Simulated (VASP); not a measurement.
# Structure of CeNiC₂

CeNiC₂ (space group Amm2, No. 38); a = 3.811 Å, b = 4.499 Å and c = 6.020 Å. The picture shows the structure after relaxing cell and atoms with rev-vdW-DF2+U in VASP.

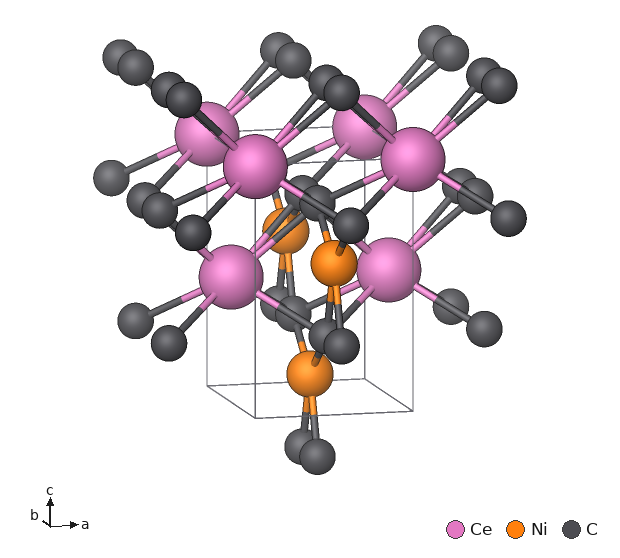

Thin lines mark the conventional cell. Atoms beyond the cell are drawn where they complete the neighbours of those inside.

**How many C atoms surround each Ce, and how far away?** Eight C, 2.70–2.75 Å away.

**How many C atoms surround each Ni, and how far away?** Four C, 1.94–1.97 Å away.

Cost of the run (VASP, cell relaxation, rev-vdW-DF2+U, spin-polarised, CeNiC2, 4 atoms, k-mesh 5×5×5, cutoff 520 eV): 98 s of wall time on 8 MPI ranks of AMD EPYC 9R45 (Zen 5), shared host.
